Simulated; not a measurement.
# Phonon branches of ZnSe

Stilleite (ZnSe, space group F4̄3m, No. 216); a = 5.567 Å. The phonons were computed with LDA by density-functional perturbation theory on 4 × 4 × 4 wavevectors, at the computed lattice constants. The density of states is smoothed a little.

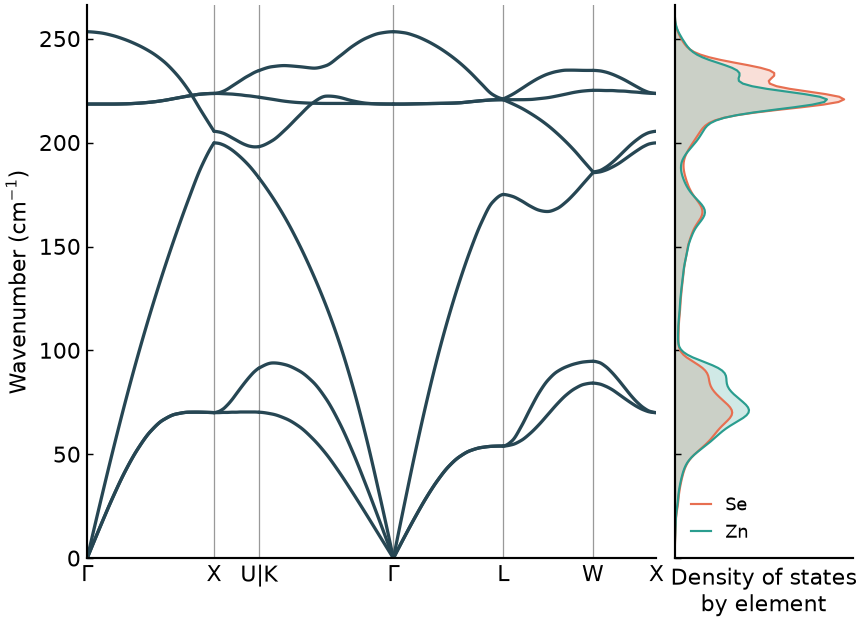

With two atoms in the primitive cell there are six branches, three of them acoustic. Along Γ–X, for example, the two lowest branches coincide: they are the transverse acoustic pair, which reaches 70.1 cm⁻¹ at X. The zero-point energy comes to 29.8 meV per atom. The LO–TO splitting is included. It puts the highest mode at Γ, approached from X, at 253 cm⁻¹; without it all modes there would lie at 219 cm⁻¹ or below.

| point | frequencies (cm⁻¹) |
| --- | --- |
| Γ | 0.0 (3×), 219 (2×), 253 |
| X | 70.1 (2×), 200, 206, 224 (2×) |
| U, K | 70.3, 91.5, 183, 198, 222, 235 |
| L | 54.0 (2×), 175, 221 (2×), 221 |
| W | 84.3, 94.8, 186, 186, 225, 235 |

Cost of the run (DFPT phonons, LDA, ZnSe, 2 atoms, k-mesh 8×8×8, cutoff 1170.1 eV, q-mesh 4×4×4): 11 min of wall time on 4 threads of Arm Neoverse N1, shared host.
